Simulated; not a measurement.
# MgNa− (singlet): one geometry, many settings

Aim: run MgNa− (singlet) at one geometry under a spread of methods and options, and see what each costs and gives.

Method: the settings change from run to run; program: unnamed code, Gaussian basis.

33 further runs of the same task are left out: 6 for a known fault of the program, 11 that didn't finish, 16 set aside as unsound or not needed. Runs told in other sessions of the task aren't counted.

## (1) What is computed

The geometry is a PBE0/def2-TZVPD stationary point (not a proven minimum) of the parent state, kept for this charge and spin.

2 atoms, charge -1, spin multiplicity 1.

Atoms are counted from 1 here; the program's logs count them from 0.

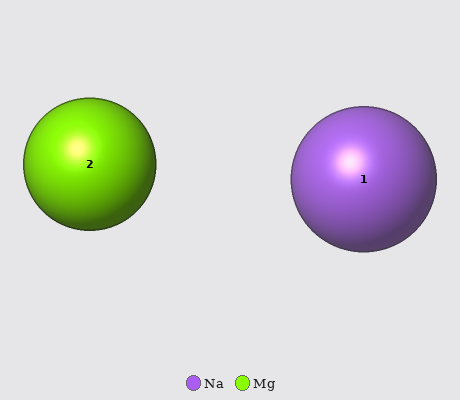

The geometry (sodium purple, magnesium green); atoms are numbered from 1 in the order of the file.

## (2) CCSDT(Q)/B on UHF/STO-3G

Contents of in.yaml:

```yaml
crystal:
  periodic: [false, false, false]
  atoms:
    - {symbol: Na, position_ang: [0.000000, 0.000000, 0.000000]}
    - {symbol: Mg, position_ang: [0.000000, 0.000000, 3.241700]}
basis:
  gaussian: {orbitals: STO-3G, point_charges: [{charge: -1.00, position_ang: [4.842, 0.236, 0.821]}]}
total_charge: -1
magnetization: {spin_polarized: true, initial_magnetization: 0}
correlation: {method: ccsdt_q_b, electrons: all}
```

The run is started by

```sh
$ dft run in.yaml --threads 1 --pin off --events-out ev --progress --plain --max-ram 2393MiB
```

Output (excerpt; [...] marks lines left out):

```text
Functional definition: HF
  name "HF"
  cite "Fock, Z. Phys. 61, 126 (1930) doi:10.1007/BF01340294"
  parent pbe
[...]
274 factors; integrals over basis functions are off by at most 4.7e-8 eV
[...]
mean field -9689.90970459 eV, -356.0976135871 hartree, gradient 3.1e-6 eV, S^2 0.261886; 11 other end points of the search recorded, 0 dependent functions left out
determinant -9689.90970459 eV, -356.0976135871 hartree, with singles and doubles -9693.20454568 eV, -356.2186967636 hartree
determinant -9687.76107782 eV, -356.0186530097 hartree, with singles and doubles -9689.98185970 eV, -356.1002652385 hartree
determinant -9687.69631301 eV, -356.0162729469 hartree, with singles and doubles -9689.91426158 eV, -356.0977810534 hartree
determinant -9686.66479266 eV, -355.9783652730 hartree, with singles and doubles -9690.22820509 eV, -356.1093182645 hartree
determinant -9689.86590793 eV, -356.0960040895 hartree, with singles and doubles -9693.21707462 eV, -356.2191571939 hartree
determinant -9689.90970459 eV, -356.0976135871 hartree, with singles and doubles -9693.20693977 eV, -356.2187847448 hartree
determinant -9689.86590793 eV, -356.0960040895 hartree, with singles and doubles -9693.21664305 eV, -356.2191413339 hartree
reference -9689.86590793 eV, -356.0960040895 hartree; 12, 12 occupied and 6, 6 virtual orbitals, 274 factors
second order -2.77634824 eV of doubles, -0.00000000 eV of singles
cycle   1  -3.05792787 eV  change   -2.8e-1 eV  update   8.7e-2
[...]
cycle  13  -3.47012959 eV  change    7.8e-7 eV  update   1.6e-6
perturbative correction 0.00379485 eV, 0.0001394583 hartree
Total energy: -9693.33224267 eV, -356.2233895416 hartree
```

It took 3.9 s on 1 thread of Arm Neoverse V2, shared host.

From the report: ⟨S²⟩ of the determinant 0.000 (pure singlet: 0.00); correlation -3.4663 eV; T1 0.007; largest double amplitude 0.16.

## (3) HF/6-31G*

Contents of in.yaml:

```yaml
crystal:
  periodic: [false, false, false]
  atoms:
    - {symbol: Na, position_ang: [0.000000, 0.000000, 0.000000]}
    - {symbol: Mg, position_ang: [0.000000, 0.000000, 3.241700]}
basis:
  gaussian: {orbitals: "6-31G*"}
total_charge: -1
magnetization: {spin_polarized: true, initial_magnetization: 0}
hamiltonian: {xc: hf}
output: {orbitals: {seedname: orbitals}}
```

Launched as before.

Output (excerpt; [...] marks lines left out):

```text
Functional definition: HF
  name "HF"
  cite "Fock, Z. Phys. 61, 126 (1930) doi:10.1007/BF01340294"
  parent pbe
[...]
296 factors; integrals over basis functions are off by at most 1.1e-3 eV
[...]
mean field -9835.04514812 eV, -361.4312427605 hartree, gradient 3.9e-6 eV, S^2 0.792316; 7 other end points of the search recorded, 0 dependent functions left out
reference -9835.04514812 eV, -361.4312427605 hartree; 12, 12 occupied and 26, 26 virtual orbitals, 296 factors
Total energy: -9835.04514812 eV, -361.4312427605 hartree
```

It took 0.72 s on 1 thread of Arm Neoverse V2, shared host.

From the report: ⟨S²⟩ of the determinant 0.792 (pure singlet: 0.00). The determinant of HF (⟨S²⟩ 0.79) is far from a pure spin state, so its energy mixes those of several spin states; that is harmless only where they are near-degenerate.

## (4) CCSD on RHF/aug-cc-pVTZ

Contents of in.yaml:

```yaml
crystal:
  periodic: [false, false, false]
  atoms:
    - {symbol: Na, position_ang: [0.000000, 0.000000, 0.000000]}
    - {symbol: Mg, position_ang: [0.000000, 0.000000, 3.241700]}
basis:
  gaussian: {orbitals: aug-cc-pVTZ}
total_charge: -1
magnetization: {spin_polarized: false}
correlation: {method: ccsd, electrons: outside_noble_gas}
```

Same command.

Output (excerpt; [...] marks lines left out):

```text
Functional definition: HF
  name "HF"
  cite "Fock, Z. Phys. 61, 126 (1930) doi:10.1007/BF01340294"
  parent pbe
[...]
569 factors; integrals over basis functions are off by at most 6.3e-4 eV
[...]
mean field -9835.87585728 eV, -361.4617707590 hartree, gradient 9.8e-6 eV, S^2 0.000000; 7 other end points of the search recorded, 0 dependent functions left out; unrestricted orbitals would lower it
determinant -9835.87585728 eV, -361.4617707590 hartree, with singles and doubles -9837.76992727 eV, -361.5313765474 hartree
determinant -9834.27541698 eV, -361.4029556627 hartree, with singles and doubles -9836.08075988 eV, -361.4693007904 hartree
determinant -9833.11191031 eV, -361.3601975812 hartree, with singles and doubles -9834.51953198 eV, -361.4119267235 hartree
determinant -9832.83908462 eV, -361.3501714220 hartree, with singles and doubles -9834.42312173 eV, -361.4083837123 hartree
determinant -9835.87585728 eV, -361.4617707590 hartree, with singles and doubles -9837.68540268 eV, -361.5282703257 hartree
determinant -9834.27541698 eV, -361.4029556627 hartree, with singles and doubles -9836.02414892 eV, -361.4672203760 hartree
determinant -9833.11191031 eV, -361.3601975812 hartree, with singles and doubles -9834.45450345 eV, -361.4095369692 hartree
10 core orbitals not correlated: weight in the atoms' cores, before any rotation towards them, 1.000 or more for the frozen orbitals, at most 0.000 for the correlated occupied ones
reference -9835.87585728 eV, -361.4617707590 hartree; 2, 2 occupied and 88, 88 virtual orbitals, 569 factors
second order -1.36195332 eV of doubles, -0.00000000 eV of singles
cycle   1  -1.80848021 eV  change    1.1e-3 eV  update   2.6e-3
[...]
cycle   9  -1.80761986 eV  change    2.6e-6 eV  update   4.1e-6
Total energy: -9837.68347714 eV, -361.5281995636 hartree
```

It took 4.9 s on 1 thread of Arm Neoverse V2, shared host; peak memory 0.27 GiB.

From the report: correlation -1.8076 eV; T1 0.058; largest double amplitude 0.09.

## (5) CCSD(T) on UHF/def2-TZVP

Contents of in.yaml:

```yaml
crystal:
  periodic: [false, false, false]
  atoms:
    - {symbol: Na, position_ang: [0.000000, 0.000000, 0.000000]}
    - {symbol: Mg, position_ang: [0.000000, 0.000000, 3.241700]}
basis:
  gaussian: {orbitals: def2-TZVP}
total_charge: -1
magnetization: {spin_polarized: true, initial_magnetization: 0}
correlation: {method: ccsd_t, electrons: outside_noble_gas}
```

Launched as before.

Output (excerpt; [...] marks lines left out):

```text
Functional definition: HF
  name "HF"
  cite "Fock, Z. Phys. 61, 126 (1930) doi:10.1007/BF01340294"
  parent pbe
[...]
567 factors; integrals over basis functions are off by at most 5.7e-4 eV
[...]
mean field -9835.64836683 eV, -361.4534106390 hartree, gradient 2.9e-6 eV, S^2 0.779400; 23 other end points of the search recorded, 0 dependent functions left out
determinant -9835.64836683 eV, -361.4534106390 hartree, with singles and doubles -9837.14893132 eV, -361.5085553669 hartree
determinant -9835.21041278 eV, -361.4373161246 hartree, with singles and doubles -9836.48914011 eV, -361.4843084874 hartree
determinant -9834.34807032 eV, -361.4056256236 hartree, with singles and doubles -9836.28170232 eV, -361.4766852892 hartree
determinant -9833.74623315 eV, -361.3835085158 hartree, with singles and doubles -9835.29702575 eV, -361.4404990927 hartree
determinant -9833.50316172 eV, -361.3745758054 hartree, with singles and doubles -9834.98296387 eV, -361.4289575314 hartree
determinant -9833.40925998 eV, -361.3711249802 hartree, with singles and doubles -9835.24229123 eV, -361.4384876359 hartree
determinant -9833.23652062 eV, -361.3647769258 hartree, with singles and doubles -9835.06695342 eV, -361.4320440903 hartree
determinant -9835.39809395 eV, -361.4442132804 hartree, with singles and doubles -9837.22358996 eV, -361.5112990213 hartree
10 core orbitals not correlated: weight in the atoms' cores, before any rotation towards them, 1.000 or more for the frozen orbitals, at most 0.000 for the correlated occupied ones
reference -9835.64836683 eV, -361.4534106390 hartree; 2, 2 occupied and 52, 52 virtual orbitals, 567 factors
second order -0.87996274 eV of doubles, -0.00000000 eV of singles
cycle   1  -1.47119849 eV  change   -2.7e-2 eV  update   2.6e-2
[...]
cycle  14  -1.51170646 eV  change    1.4e-7 eV  update   2.1e-6
perturbative correction -0.08556560 eV, -0.0031444779 hartree
Total energy: -9837.24563889 eV, -361.5121093048 hartree
```

Run time: 14 s. Hardware: 1 thread of Arm Neoverse V2, shared host.

From the report: ⟨S²⟩ of the determinant 0.779 (pure singlet: 0.00); correlation -1.5973 eV; T1 0.151; largest double amplitude 0.16. The determinant of CCSD(T) (⟨S²⟩ 0.78) is far from a pure spin state, so its energy mixes those of several spin states; high orders of coupled cluster remove much of that, low ones don't.

## (6) CCSDT/6-31G

Contents of in.yaml:

```yaml
crystal:
  periodic: [false, false, false]
  atoms:
    - {symbol: Na, position_ang: [0.000000, 0.000000, 0.000000]}
    - {symbol: Mg, position_ang: [0.000000, 0.000000, 3.241700]}
basis:
  gaussian: {orbitals: 6-31G, point_charges: [{charge: -1.00, position_ang: [2.540, -0.731, 0.601]}]}
total_charge: -1
magnetization: {spin_polarized: false}
hamiltonian: {xc: {name: PBE}}
correlation: {method: ccsdt, electrons: all}
```

Launched as before.

Output (excerpt; [...] marks lines left out):

```text
Functional definition: PBE
  name "PBE"
  cite "Perdew, Burke & Ernzerhof, Phys. Rev. Lett. 77, 3865 (1996) doi:10.1103/PhysRevLett.77.3865"
  parent pbe
[...]
473 factors; integrals over basis functions are off by at most 1.3e-7 eV
[...]
mean field -9851.37225292 eV, -362.0312527948 hartree, gradient 4.2e-7 eV, S^2 0.000000; 0 other end points of the search recorded, 0 dependent functions left out; unrestricted orbitals would lower it
[...]
reference -9832.59867971 eV, -361.3413367046 hartree; 12, 12 occupied and 14, 14 virtual orbitals, 473 factors
second order -1.06466915 eV of doubles, -0.15443466 eV of singles
cycle   1  -1.47928000 eV  change   -2.7e-1 eV  update   1.1e-1
[...]
cycle  17  -1.75278020 eV  change   -1.5e-6 eV  update   1.3e-6
Total energy: -9834.35145991 eV, -361.4057501889 hartree
```

Wall time 4.3 s (1 thread of Arm Neoverse V2, shared host).

From the report: correlation -1.7528 eV; T1 0.012; largest double amplitude 0.31. The orbitals are Kohn-Sham ones, so correlation energy and T1 don't compare with those on Hartree-Fock orbitals.

## (7) MRCISD+Q(4,7)/def2-mTZVP

Contents of in.yaml:

```yaml
crystal:
  periodic: [false, false, false]
  atoms:
    - {symbol: Na, position_ang: [0.000000, 0.000000, 0.000000]}
    - {symbol: Mg, position_ang: [0.000000, 0.000000, 3.241700]}
basis:
  gaussian: {orbitals: def2-mTZVP}
total_charge: -1
correlation: {method: fic_mrcisd_q, electrons: outside_noble_gas, active_space: {window: {electrons: 4, orbitals: 7}}}
```

The command is unchanged.

Output (excerpt; [...] marks lines left out):

```text
Functional definition: HF
  name "HF"
  cite "Fock, Z. Phys. 61, 126 (1930) doi:10.1007/BF01340294"
  parent pbe
[...]
306 factors; integrals over basis functions are off by at most 1.0e-4 eV
[...]
a density is far from that of the atoms, so the factors are made again for it
310 factors; integrals over basis functions are off by at most 6.5e-5 eV
[...]
mean field -9835.31587125 eV, -361.4411916519 hartree, gradient 1.9e-6 eV, S^2 0.000000; 3 other end points of the search recorded, 0 dependent functions left out; unrestricted orbitals would lower it
reference -9835.31587125 eV, -361.4411916519 hartree; 12, 12 occupied and 16, 16 virtual orbitals, 310 factors
state -9836.37388940 eV, -361.4800731016 hartree
contracted CI cycle   1: correlation 0.00000000 eV, 0.0000000000 hartree, residual 2.15e0 eV
contracted CI cycle   2: correlation -0.24316531 eV, -0.0089361604 hartree, residual 7.26e-1 eV
contracted CI cycle   3: correlation -0.26571752 eV, -0.0097649389 hartree, residual 2.16e-1 eV
contracted CI cycle   4: correlation -0.26751805 eV, -0.0098311069 hartree, residual 8.11e-2 eV
contracted CI cycle   5: correlation -0.26779998 eV, -0.0098414678 hartree, residual 2.97e-2 eV
contracted CI cycle   6: correlation -0.26782600 eV, -0.0098424241 hartree, residual 8.70e-3 eV
contracted CI cycle   7: correlation -0.26782800 eV, -0.0098424973 hartree, residual 2.74e-3 eV
contracted CI cycle   8: correlation -0.26782820 eV, -0.0098425050 hartree, residual 9.86e-4 eV
state -9836.37388940 eV, -361.4800731016 hartree; corrected -9836.64738107 eV, -361.4901237353 hartree
Total energy: -9836.64738107 eV, -361.4901237353 hartree
```

Run time: 1.6 s. Hardware: 1 thread of Arm Neoverse V2, shared host.

From the report: 113 determinants; active occupations 1.94, 1.82, 0.07, 0.07, 0.05, 0.02, 0.02.

## (8) CASSCF(8,5)/6-31G*

Contents of in.yaml:

```yaml
crystal:
  periodic: [false, false, false]
  atoms:
    - {symbol: Na, position_ang: [0.000000, 0.000000, 0.000000]}
    - {symbol: Mg, position_ang: [0.000000, 0.000000, 3.241700]}
basis:
  gaussian: {orbitals: "6-31G*", point_charges: [{charge: 0.50, position_ang: [3.272, 0.362, -0.610]}]}
total_charge: -1
correlation: {active_space: {window: {electrons: 8, orbitals: 5}}}
accuracy: high
scf: {lower_state_search: off}
```

Launched as before.

Output:

```text
Functional definition: HF
  name "HF"
  cite "Fock, Z. Phys. 61, 126 (1930) doi:10.1007/BF01340294"
  parent pbe
  exchange = exact_x
  correlation = 0
these checks for a lower state are left out or cut short: stability, starts, cluster_reference, orbital_swaps, neighbouring_geometries, increment
602 factors; integrals over basis functions are off by at most 3.2e-9 eV
mean field evaluation 1: about -9836.6862 eV, gradient 4.9e0 eV
mean field evaluation 2: about -9836.6838 eV, gradient 4.9e0 eV
mean field evaluation 4: about -9837.1573 eV, gradient 5.7e-1 eV
mean field evaluation 8: about -9837.1698 eV, gradient 8.1e-3 eV
mean field -9837.16981399 eV, -361.5093227909 hartree, gradient 8.0e-8 eV, S^2 0.000000; 0 other end points of the search recorded, 0 dependent functions left out
reference -9837.16981399 eV, -361.5093227909 hartree; 12, 12 occupied and 26, 26 virtual orbitals, 602 factors
state -9837.52690067 eV, -361.5224454845 hartree
Total energy: -9837.52690067 eV, -361.5224454845 hartree
Checks for a lower state left out: stability, starts, cluster_reference, orbital_swaps, neighbouring_geometries, increment
```

It took 1.1 s on 1 thread of Arm Neoverse V2, shared host.

From the report: 25 determinants; active occupations 2.00, 2.00, 2.00, 1.91, 0.09.

## (9) CCSD(T) on RHF/def2-SVP

Contents of in.yaml:

```yaml
crystal:
  periodic: [false, false, false]
  atoms:
    - {symbol: Na, position_ang: [0.000000, 0.000000, 0.000000]}
    - {symbol: Mg, position_ang: [0.000000, 0.000000, 3.241700]}
basis:
  gaussian: {orbitals: def2-SVP}
total_charge: -1
magnetization: {spin_polarized: false}
correlation: {method: ccsd_t, electrons: outside_noble_gas}
```

Launched as before.

Output (excerpt; [...] marks lines left out):

```text
Functional definition: HF
  name "HF"
  cite "Fock, Z. Phys. 61, 126 (1930) doi:10.1007/BF01340294"
  parent pbe
[...]
279 factors; integrals over basis functions are off by at most 5.8e-4 eV
[...]
mean field -9831.79546351 eV, -361.3118190536 hartree, gradient 7.3e-6 eV, S^2 0.000000; 1 other end points of the search recorded, 0 dependent functions left out; unrestricted orbitals would lower it
determinant -9831.79546351 eV, -361.3118190536 hartree, with singles and doubles -9833.55566385 eV, -361.3765052232 hartree
determinant -9829.04184597 eV, -361.2106254755 hartree, with singles and doubles -9830.92123785 eV, -361.2796918531 hartree
10 core orbitals not correlated: weight in the atoms' cores, before any rotation towards them, 1.000 or more for the frozen orbitals, at most 0.000 for the correlated occupied ones
reference -9831.79546351 eV, -361.3118190536 hartree; 2, 2 occupied and 21, 21 virtual orbitals, 279 factors
second order -1.18554055 eV of doubles, -0.00000000 eV of singles
cycle   1  -1.75957751 eV  change    6.2e-4 eV  update   1.2e-3
[...]
cycle   7  -1.75885708 eV  change   -2.8e-8 eV  update   2.6e-6
perturbative correction -0.06472376 eV, -0.0023785544 hartree
Total energy: -9833.61904435 eV, -361.3788344135 hartree
```

Run time: 0.3 s. Hardware: 1 thread of Arm Neoverse V2, shared host.

From the report: correlation -1.8236 eV; T1 0.033; largest double amplitude 0.21.

## (10) NEVPT2(4,3)/6-31G*

Contents of in.yaml:

```yaml
crystal:
  periodic: [false, false, false]
  atoms:
    - {symbol: Na, position_ang: [0.000000, 0.000000, 0.000000]}
    - {symbol: Mg, position_ang: [0.000000, 0.000000, 3.241700]}
basis:
  gaussian: {orbitals: "6-31G*"}
total_charge: -1
correlation: {method: sc_nevpt2, electrons: all, active_space: {window: {electrons: 4, orbitals: 3}}}
```

Same command.

Output:

```text
Functional definition: HF
  name "HF"
  cite "Fock, Z. Phys. 61, 126 (1930) doi:10.1007/BF01340294"
  parent pbe
  exchange = exact_x
  correlation = 0
296 factors; integrals over basis functions are off by at most 1.1e-3 eV
mean field evaluation 1: about -9834.1095 eV, gradient 5.0e0 eV
mean field evaluation 2: about -9834.1107 eV, gradient 5.0e0 eV
mean field evaluation 4: about -9834.7367 eV, gradient 7.2e-1 eV
mean field evaluation 8: about -9834.7507 eV, gradient 3.6e-3 eV
mean field evaluation 16: about -9832.5683 eV, gradient 2.9e0 eV
mean field evaluation 32: about -9832.5683 eV, gradient 2.9e0 eV
mean field -9834.75073699 eV, -361.4204233508 hartree, gradient 2.2e-6 eV, S^2 0.000000; 3 other end points of the search recorded, 0 dependent functions left out; unrestricted orbitals would lower it
reference -9834.75073699 eV, -361.4204233508 hartree; 12, 12 occupied and 26, 26 virtual orbitals, 296 factors
state -9835.19101136 eV, -361.4366031357 hartree
state -9835.19101136 eV, -361.4366031357 hartree; corrected -9836.23589337 eV, -361.4750018411 hartree
Total energy: -9836.23589337 eV, -361.4750018411 hartree
```

It took 0.54 s on 1 thread of Arm Neoverse V2, shared host.

From the report: 9 determinants; active occupations 2.00, 1.78, 0.23.

## (11) All runs side by side

Where basis and cores are those of an earlier FCI/aug-cc-pVTZ run (-9837.8064 eV), and the records show the same count of frozen orbitals and kind of state, the miss against it is given; a blank cell means that this couldn't be shown.

| level | correlated | functions | energy (eV) | from FCI (meV) | time |
| --- | --- | --- | --- | --- | --- |
| CCSDT(Q)/B on UHF/STO-3G (beside a point charge) | all | 18 | -9693.3322 |  | 3.9 s |
| HF/6-31G* |  | 38 | -9835.0451 |  | 0.72 s |
| CCSD on RHF/aug-cc-pVTZ | outside noble gas | 100 | -9837.6835 | 122.9 | 4.9 s |
| CCSD(T) on UHF/def2-TZVP | outside noble gas | 64 | -9837.2456 |  | 14 s |
| CCSDT/6-31G (beside a point charge, on PBE orbitals) | all | 26 | -9834.3515 |  | 4.3 s |
| MRCISD+Q(4,7)/def2-mTZVP | outside noble gas | 28 | -9836.6474 |  | 1.6 s |
| CASSCF(8,5)/6-31G* (beside a point charge) |  | 38 | -9837.5269 |  | 1.1 s |
| CCSD(T) on RHF/def2-SVP | outside noble gas | 33 | -9833.6190 |  | 0.3 s |
| NEVPT2(4,3)/6-31G* | all | 38 | -9836.2359 |  | 0.54 s |

## (12) Summary of results

```
quantity                           value
    runs                               9
quickest  CCSD(T) on RHF/def2-SVP, 0.3 s
 slowest  CCSD(T) on UHF/def2-TZVP, 14 s
```

Total energies in different bases, with other cores or another treatment of relativity can't be set against each other. CCSD(T) on UHF/def2-TZVP took 47 times as long as CCSD(T) on RHF/def2-SVP; the jobs differ in more than the method.
